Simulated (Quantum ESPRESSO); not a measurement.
The system is Be2C, space group Fm-3m.

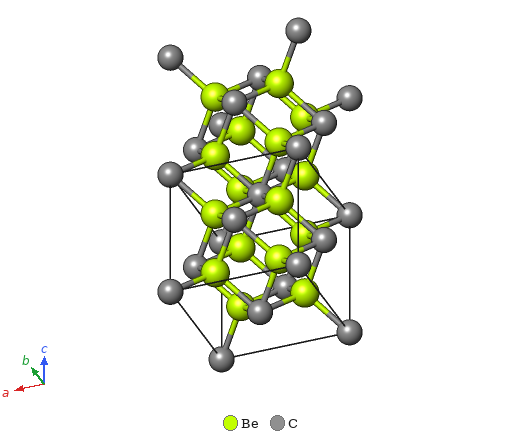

The structure (beryllium green, carbon grey). 1×1×2 conventional cells are drawn. Some periodic images of atoms are drawn too.

Symmetry: Fm-3m, No. 225, cubic system. Conventional cell: a = 4.403 Å, b = 4.403 Å, c = 4.403 Å, α = 90.00°, β = 90.00°, γ = 90.00°. Be has 4 C at 1.91 Å nearest. C has 8 Be at 1.91 Å nearest. Farther neighbours are not listed.

```xyz
3
Lattice="0.0000 2.2016 2.2016 2.2016 0.0000 2.2016 2.2016 2.2016 0.0000" Properties=species:S:1:pos:R:3 pbc="T T T"
Be    1.1008    1.1008    1.1008
Be    3.3024    3.3024    3.3024
C     0.0000    0.0000    0.0000
```

Computed with Quantum ESPRESSO 7.5: DFT PBE, scalar-relativistic, plane waves, SSSP efficiency pseudopotentials. Settings: cutoff 60 Ry, 12×12×12 k-mesh, fixed occupations, response threshold 1.00e-18, field response on, q point (0, 0, 0). The q-mesh is coarse, and the expansion can converge slowly with it.

The database entry behind the starting cell differs from later determinations by our own check (0.1 to 0.3 % short, probably kX units), so it need not match the best structure at ambient conditions.

Question: Give the Born charge (rows field, columns displacement), before the sum rule at this level of theory.

Neutrality makes the Born charges add up to zero. The most electronegative element, C, alone carries negative charge. Symmetry leaves 2 kinds of site among the 3 atoms, and equivalent atoms share their principal values. Mean Born charge (rows field, columns displacement), before the sum rule: Be1 1.56, C3 -3.12 e.

Born charge (rows field, columns displacement), before the sum rule (e), principal values of the symmetric part by kind of site:

```tsv
atom	atoms with these values	low	middle	high	mean
Be1	2	1.56	1.56	1.56	1.56
C3	1	-3.12	-3.12	-3.12	-3.12
```

In full for C3:

```
-3.12  0.00  0.00
 0.00 -3.12  0.00
 0.00  0.00 -3.12
```

Measured cost of this study's runs, whether or not they are used above (PBE, Be2C, cutoff 60 Ry), on shared hosts:

| program | run | atoms | k-mesh | supercell | hardware | runs | wall time |
| --- | --- | --- | --- | --- | --- | --- | --- |
| Quantum ESPRESSO's pw.x | SCF | 3 | 8×8×8 | – | 8 MPI ranks of Arm Neoverse N1 | 1 | 4 s |
| Quantum ESPRESSO's pw.x | cell relaxation | 3 | 12×12×12 | – | 8 MPI ranks of Arm Neoverse N1 | 1 | 22 s |
| Quantum ESPRESSO's pw.x | SCF | 3 | 12×12×12 | – | 8 MPI ranks of Arm Neoverse N1 | 6 | 8.1 to 12 s each |
| Quantum ESPRESSO's ph.x | phonons by linear response | 3 | 12×12×12 | – | 8 MPI ranks of Arm Neoverse N1 | 6 | 2 to 2.3 min each |
| Quantum ESPRESSO's pw.x | SCF | 24 in the unit cell | 4×4×4 | 2×2×2 | 4 MPI ranks of Arm Neoverse N1 | 7 | 3.5 to 4.5 min each |

Each time is that of one step. Some steps read the files of earlier runs, which need not all be listed here.

[Logs are printed without paths, hosts, clocks, repeated set-up lines and the standing remarks that a program may print on its own settings, such as how far it seeks lower states.]

[Hosts, paths, dates, database ids (printed as entryN), source tags and the programs' standing remarks are cut or masked in the printed files.]

[A step with changed settings may run another functional than the one named; its input shows which.]

[Pressures of single members of a volume series are the stress at the run's cutoff; with an incomplete basis they can lie off −dE/dV of the same runs, and they are not shown converged.]
